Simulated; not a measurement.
Cu$_{3}$Sn: single-point calculation

- system: Cu$_{3}$Sn (8 atoms in the cell)
- method: DFT PBE, scalar-relativistic, plane waves, PAW, PAW set soft_1, no spin polarisation

The structure derives from a Materials Project entry. Figures and captions count atoms from 1; the log counts them from 0 in places.

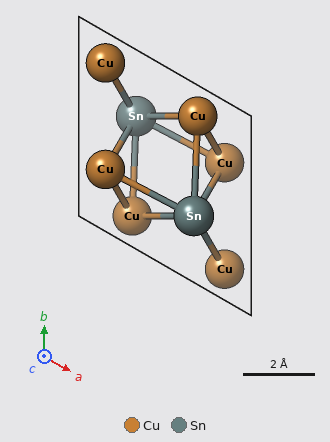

*The input geometry (ball-and-stick view of the cell of the calculation, along the c axis).*

## Input file
```yaml
crystal:
  lattice:
    - [5.6917400059, 0.0, 0.0]
    - [-2.845870003, 4.9291914368, 0.0]
    - [0.0, 0.0, 4.0553647542]
  atoms:
    - { symbol: Cu, position: [0.1552867446, 0.8447132554, 0.75] }
    - { symbol: Cu, position: [0.3105734891, 0.1552867446, 0.25] }
    - { symbol: Cu, position: [0.8447132554, 0.6894265109, 0.25] }
    - { symbol: Cu, position: [0.1552867446, 0.3105734891, 0.75] }
    - { symbol: Cu, position: [0.6894265109, 0.8447132554, 0.75] }
    - { symbol: Cu, position: [0.8447132554, 0.1552867446, 0.25] }
    - { symbol: Sn, position: [0.3333333333, 0.6666666667, 0.25] }
    - { symbol: Sn, position: [0.6666666667, 0.3333333333, 0.75] }
basis:
  ecutwfc: 520.0
kpoints:
  mp_grid: { grid: [9, 9, 10] }
hamiltonian:
  xc: pbe
  pseudopotentials: { kind: paw, paw: { folder: soft_1 } }
scf:
  occupations: { method: gaussian, width: 0.15 }
output:
  forces: true
  stress: true
  eigenvalues: true
  write_density: true
  write_potential: true
  elf: true
  volumetric_format: npy
```

Machine: 4 threads of Intel Xeon @ 2.50GHz (Skylake/Cascade Lake), 12 GiB of memory available, shared host.

Command:
```bash
dft run input.yaml --threads 4 --pin off --max-ram 8192MiB --backend cpu --events-out ev --progress --plain --runs-dir out
```

## Output
```
Engine: dft, x86_64-unknown-linux-gnu
Pseudopotentials: kind: paw
Pseudopotential: Cu, paw, valence charge 19, recommended cutoff 420 eV (normal), [file]
Pseudopotential: Sn, paw, valence charge 14, recommended cutoff 420 eV (normal), [file]
Functional definition: PBE
  parameter kappa = 0.804
  parameter beta = 0.06672455060314922
  exchange = pbe_x(kappa = kappa, mu = beta*pi^2/3)
  correlation = pbe_c(beta = beta)
Crystal: 8 atoms, lattice volume = 113.776 Å³
Basis set: ecut = 520 eV, 3015 PW (Γ), exchange–correlation on 90×90×64 points (8 copies of the dense FFT grid, shifted against one another)
Bands: 86, of which v1, the nominal top of the filled ones, is band 71 counted from 1 (70 counted from 0)
Symmetry: 24 space group operations
Space group: P63/mmc (ITA 194), of the structure as read, at distance tolerance 4.8e-5 Å
k-points: 72 of 810
Non-local potential: Cu, projectors of the file, l = 0: 3, l = 1: 2, l = 2: 3, l = 3: 1
Non-local potential: Sn, projectors of the file, l = 0: 2, l = 1: 2, l = 2: 2, l = 3: 1
PAW form: soft (Blöchl's): semilocal exchange-correlation on the pseudo side does not see the compensation charge
PAW one-centre angular grid: Cu, 590 points (default); XC on 64 Gauss nodes
PAW one-centre angular grid: Sn, 590 points (default); XC on 64 Gauss nodes
Initial density: superposition of atomic densities (chi_scale 0.1, normalization cell, long waves kept (reshape's long-wave potential 0.00 eV rms))
Initial wavefunctions: pseudopotential atomic-orbital guess
Functional: x = pbe(κ = 0.804, μ = 0.2195149727645171), c = pbe(β = 0.06672455060314922)
SCF iter   1: F=—  HF=-51804.702406 eV  |F-HF|=—  |Δ(HF+E_count)|=         —  Δρ=2.12e-1  dr2=3.25e1  ethr=3.10e-3  ⟨swp⟩=5.3  Hψ=22411  notcnv=0  defer=80
preconditioner: auto → Kerker (q_TF=auto, 2.831 Å⁻¹)  [metal: Δε(μ)=0.027 eV  Ē_g=12.287 eV  σ=0.150 eV  W_gap=0.10  n_scr=44 (ndim 8)  ℏωp=33.8 eV  f_vac=0.000  D(μ)=3.03/eV (n_scr^D=20)]
SCF iter   2: F=—  HF=-51800.442659 eV  |F-HF|=—  |Δ(HF+E_count)|=    4.26e0  Δρ=5.78e-2  dr2=3.25e0  ethr=3.10e-3  ⟨swp⟩=2.0  Hψ=12089  notcnv=0  defer=553
SCF iter   3: F=—  HF=-51799.655539 eV  |F-HF|=—  |Δ(HF+E_count)|=   7.87e-1  Δρ=3.90e-2  dr2=1.52e0  ethr=2.29e-3  ⟨swp⟩=2.0  Hψ=7615  notcnv=0  defer=559
SCF iter   4: F=—  HF=-51799.404441 eV  |F-HF|=—  |Δ(HF+E_count)|=   2.51e-1  Δρ=7.76e-3  dr2=6.72e-2  ethr=1.07e-3  ⟨swp⟩=2.0  Hψ=8370  notcnv=0  defer=559
SCF iter   5: F=—  HF=-51799.458834 eV  |F-HF|=—  |Δ(HF+E_count)|=   5.44e-2  Δρ=1.71e-3  dr2=1.29e-3  ethr=4.73e-5  ⟨swp⟩=2.0  Hψ=10174  notcnv=0  defer=555
SCF iter   6: F=—  HF=-51799.461448 eV  |F-HF|=—  |Δ(HF+E_count)|=   2.61e-3  Δρ=5.01e-4  dr2=1.59e-4  ethr=9.05e-7  ⟨swp⟩=2.0  Hψ=10763  notcnv=0  defer=555
SCF iter   7: F=—  HF=-51799.461467 eV  |F-HF|=—  |Δ(HF+E_count)|=   1.83e-5  Δρ=1.14e-4  dr2=2.01e-5  ethr=1.12e-7  ⟨swp⟩=2.0  Hψ=10763  notcnv=0  defer=555
SCF iter   8: F=—  HF=-51799.461435 eV  |F-HF|=—  |Δ(HF+E_count)|=   3.17e-5  Δρ=3.05e-5  dr2=2.06e-6  ethr=1.41e-8  ⟨swp⟩=2.1  Hψ=8281  notcnv=0  defer=555
SCF iter   9: F=—  HF=-51799.461435 eV  |F-HF|=—  |Δ(HF+E_count)|=   4.64e-7  Δρ=9.61e-6  dr2=1.44e-7  ethr=1.45e-9  ⟨swp⟩=2.0  Hψ=8385  notcnv=0  defer=555
SCF iter  10: F=-51799.461435 eV  HF=-51799.461435 eV  |F-HF|=6.53e-9  |Δ(HF+E_count)|=   3.24e-8  Δρ=1.60e-6  dr2=3.91e-9  ethr=7.04e-11  ⟨swp⟩=14.3  Hψ=46283  notcnv=0
SCF 1 converged in 10 iterations: F = -51799.461435 eV  dr2 = 3.91e-9
  greatest PAW one-centre occupation: 1.000 electrons in one spin orbital (limit 2), on the Cu atom at site 5 (counted from 0), in its partial waves of l = 0
```

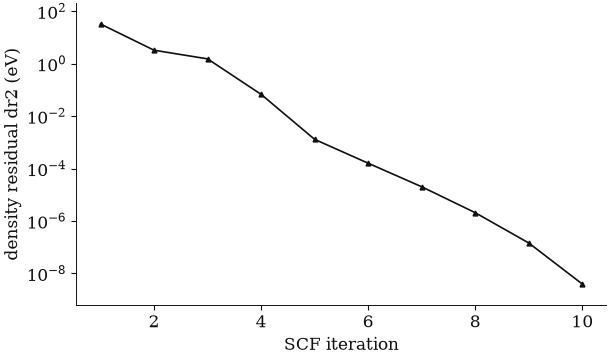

*Convergence of the self-consistent field: density residual dr2 against the SCF iteration.*

The residual falls at every step.

```
SCF converged after 10 iterations
Free energy (F): -51799.461435 eV
Harris-Foulkes:  -51799.461435 eV  (|F-HF|=6.53e-9)
Internal energy: -51799.433230 eV  (E = F + TS)
E sigma→0 (E₀):  -51799.447332 eV
Entropy (-TS):   -0.028205 eV (-3.526 meV/atom)
Fermi energy:    15.947309 eV
--- Per-component energies (eV) ---
  E_band       = -2318.464266
  E_kinetic    = 1907.741477
  E_local      = -31063.540676  (includes V_loc(G=0)·N_el)
  E_nonlocal   = 5647.824407
  E_hartree    = 13503.533421
  E_xc         = -665.720842
  E_vxc        = -695.523136  (∫ρ·V_xc dr)
  E_paw        = -19643.639038  (= ΣΔE_a)
  E_vpaw       = -5122.040352  (= ΣTr[D̂ρ^β])
  E_aug_tail   = 0.002377  (compensation charges beyond the density's cutoff)
  E_ewald      = -21485.634355
  E_smearing   = -0.028205  (= −TS)
  E_closure    = 0.000000  (closes the sum)
  Σ components = -51799.461435   (vs F -51799.461435, Δ=0.00e0)
--- Forces (eV/Å), atoms counted from 1 ---
  atom   1  Cu    -0.11046596     0.06377755     0.00000000
  atom   2  Cu    -0.11046596    -0.06377755    -0.00000000
  atom   3  Cu    -0.00000000     0.12755511     0.00000000
  atom   4  Cu     0.00000000    -0.12755511    -0.00000000
  atom   5  Cu     0.11046596     0.06377755     0.00000000
  atom   6  Cu     0.11046596    -0.06377755    -0.00000000
  atom   7  Sn    -0.00000000     0.00000000    -0.00000000
  atom   8  Sn     0.00000000    -0.00000000     0.00000000
  max |Σ_I F_I| component: 4.05e-17 eV/Å
--- Stress (GPa, compression-positive) ---
        1.909670       0.000000       0.000000
        0.000000       1.909670      -0.000000
        0.000000      -0.000000       9.536505
  P = ⅓ Tr σ = 4.4519 GPa (44.519 kbar)
--- Band table (eV; the first three rows and the last of 72) ---
  k-point 0: bands = ["-96.9863", "-96.9815", "-96.9815", "-96.9764", "-96.9764", "-96.9761", "-54.4279", "-54.4069", "-54.4069", "-54.3708", "-54.3708", "-54.3621", "-54.3588", "-54.3588", "-54.3562", "-54.3551", "-54.3515", "-54.3515", "-54.3448", "-54.3258", "-54.3250", "-54.3250", "-54.3247", "-54.3247", "-5.6168", "-5.6152", "-5.6152", "-5.6030", "-5.6030", "-5.5956", "-5.5956", "-5.5918", "-5.5798", "-5.5798", "4.6168", "8.2322", "10.7207", "10.7207", "11.0384", "11.0384", "11.2400", "11.2800", "11.5978", "11.7335", "11.7335", "12.0715", "12.0715", "12.1801", "12.2043", "12.5632", "12.5632", "12.6248", "12.8082", "12.8082", "13.2076", "13.2076", "13.2339", "13.2339", "13.2635", "13.2635", "13.2826", "13.2826", "13.5378", "13.6985", "13.7085", "13.9348", "13.9568", "14.0120", "14.1912", "14.1912", "14.7941", "14.7941", "18.0252", "19.4456", "21.1419", "21.1419", "21.6603", "21.6603", "22.1699", "22.5310", "23.3622", "23.3622", "23.6282", "23.8128", "23.8128", "23.8350"]
  k-point 1: bands = ["-96.9861", "-96.9814", "-96.9814", "-96.9765", "-96.9765", "-96.9763", "-54.4264", "-54.4073", "-54.4073", "-54.3742", "-54.3742", "-54.3647", "-54.3573", "-54.3573", "-54.3554", "-54.3538", "-54.3490", "-54.3490", "-54.3449", "-54.3266", "-54.3251", "-54.3251", "-54.3248", "-54.3248", "-5.6181", "-5.6181", "-5.6131", "-5.6053", "-5.6053", "-5.5928", "-5.5928", "-5.5893", "-5.5790", "-5.5790", "4.7093", "8.2348", "10.7894", "10.7894", "11.0650", "11.0650", "11.1474", "11.3046", "11.5104", "11.7589", "11.7589", "12.0736", "12.0736", "12.1572", "12.2375", "12.6339", "12.6339", "12.7965", "12.7978", "12.7978", "13.1183", "13.1183", "13.1901", "13.1901", "13.2646", "13.2646", "13.3591", "13.3591", "13.4545", "13.5415", "13.6787", "13.7047", "13.8999", "14.0436", "14.1578", "14.1578", "14.7955", "14.7955", "18.6384", "18.7509", "20.5518", "20.5518", "20.8714", "20.8714", "21.3971", "23.1968", "23.2002", "23.2002", "23.9780", "24.8766", "24.8766", "24.9462"]
  k-point 2: bands = ["-96.9853", "-96.9810", "-96.9810", "-96.9770", "-96.9769", "-96.9769", "-54.4221", "-54.4077", "-54.4077", "-54.3813", "-54.3813", "-54.3705", "-54.3535", "-54.3535", "-54.3533", "-54.3520", "-54.3453", "-54.3446", "-54.3446", "-54.3287", "-54.3254", "-54.3254", "-54.3252", "-54.3252", "-5.6235", "-5.6235", "-5.6108", "-5.6108", "-5.6034", "-5.5873", "-5.5873", "-5.5830", "-5.5773", "-5.5773", "4.9847", "8.2024", "10.9340", "10.9800", "10.9800", "11.0607", "11.1396", "11.1396", "11.4929", "11.8333", "11.8333", "12.0854", "12.0854", "12.1512", "12.3357", "12.7484", "12.7484", "12.8207", "12.8207", "12.8308", "12.9988", "12.9988", "13.1356", "13.1356", "13.1405", "13.2492", "13.2492", "13.4391", "13.4391", "13.5504", "13.6439", "13.6936", "13.7429", "14.0386", "14.0534", "14.0534", "14.7859", "14.7859", "17.4032", "19.4762", "19.4762", "19.4855", "19.6459", "19.6459", "20.9261", "23.5083", "23.5083", "24.3946", "25.0960", "26.5771", "26.5771", "26.7760"]
  k-point 71: bands = ["-96.9810", "-96.9810", "-96.9792", "-96.9792", "-96.9789", "-96.9789", "-54.4018", "-54.4018", "-54.4013", "-54.4013", "-54.3965", "-54.3965", "-54.3449", "-54.3449", "-54.3420", "-54.3420", "-54.3398", "-54.3398", "-54.3391", "-54.3391", "-54.3306", "-54.3306", "-54.3277", "-54.3277", "-5.6156", "-5.6156", "-5.6093", "-5.6093", "-5.5948", "-5.5948", "-5.5867", "-5.5867", "-5.5678", "-5.5678", "7.5720", "7.5720", "9.5325", "9.5325", "10.2426", "10.2426", "11.4866", "11.4866", "11.8595", "11.8595", "12.0328", "12.0328", "12.1195", "12.1195", "12.3101", "12.3101", "12.5392", "12.5392", "12.5794", "12.5794", "12.7633", "12.7633", "13.1545", "13.1545", "13.1808", "13.1808", "13.3708", "13.3708", "13.3875", "13.3875", "13.5399", "13.5399", "13.6666", "13.6666", "13.9222", "13.9222", "16.5051", "16.5051", "18.1722", "18.1722", "18.3287", "18.3287", "22.9035", "22.9035", "22.9162", "22.9162", "23.2387", "23.2387", "24.3412", "24.3412", "24.8448", "24.8448"]
```

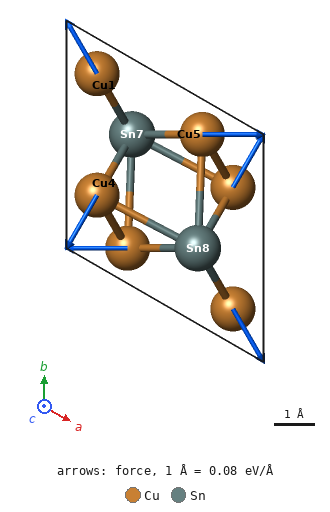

*Forces on the atoms as blue arrows (ball-and-stick view of the cell of the calculation, along the c axis; atoms are numbered from 1 in the order of the input).*

The largest act on all 6 Cu atoms (0.13 eV/Å). The geometry is not a stationary point of this energy.

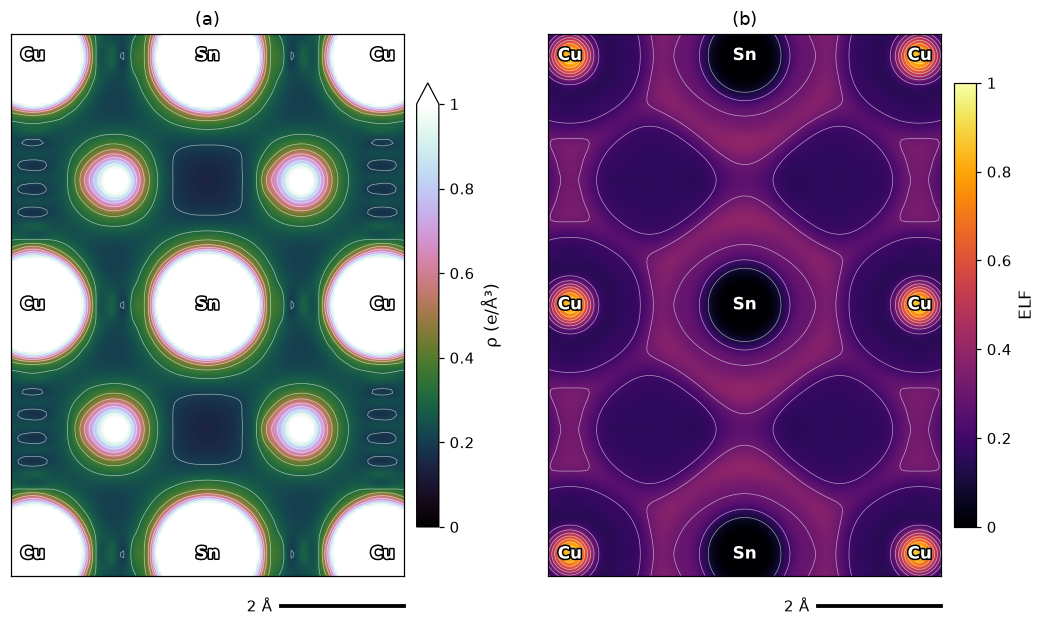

*(a) valence pseudo-density; (b) electron localisation function on the (100) plane of the conventional cell.*

Cu–Sn (2.85 Å): the density is about 0.23 e/Å³ at the midpoint; the ELF is about 0.30 at the midpoint (no localised pair between them). Away from the nuclei the density in this plane falls to 0.14 e/Å³ at its lowest. The strong features right at Cu lie inside the PAW spheres (semicore, d or f shells) and say nothing about bonding. Core electrons are frozen (PAW), so the fields are smoothed inside the atomic spheres.

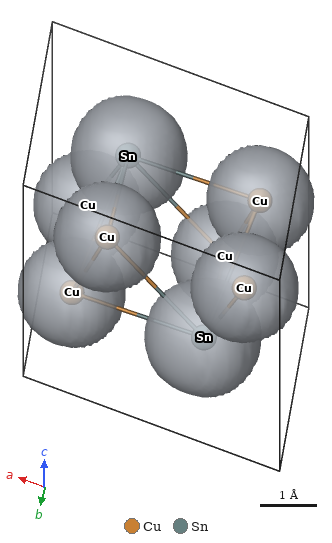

*Isosurface of the valence pseudo-density at 0.4 e/Å³ (grey), seen at an oblique angle. Sticks mark near contacts. The outline is the cell set on symmetry axes.*

At this value the density breaks into separate islands; it holds about 85 % of the electrons treated as valence (semicore included). It is pinched off along the Cu–Cu (2.54 Å), Cu–Sn (2.68 Å), Cu–Cu (2.65 Å) and Cu–Sn (2.85 Å) contacts. On the grid the lowest density along these lines, outside the cores, is 0.28 e/Å³ (Cu–Cu, 2.54 Å), 0.29 e/Å³ (Cu–Sn, 2.68 Å), 0.23 e/Å³ (Cu–Cu, 2.65 Å) and 0.2 e/Å³ (Cu–Sn, 2.85 Å).

## Key numbers

| quantity | value |
| --- | --- |
| outcome | converged |
| space group (tolerance 0.01 Å) | P6₃/mmc (194) |
| electrons treated | 142 |
| free energy | −51799.4614 eV |
| Fermi energy | 15.947 eV |
| gap on the k-point mesh | none (metallic) |
| pressure | 4.45 GPa |
| largest force (length of the vector) | 0.128 eV/Å |
| wall time | 35 s (CPU time 2.2 min) |
| peak memory | 1.1 GiB |
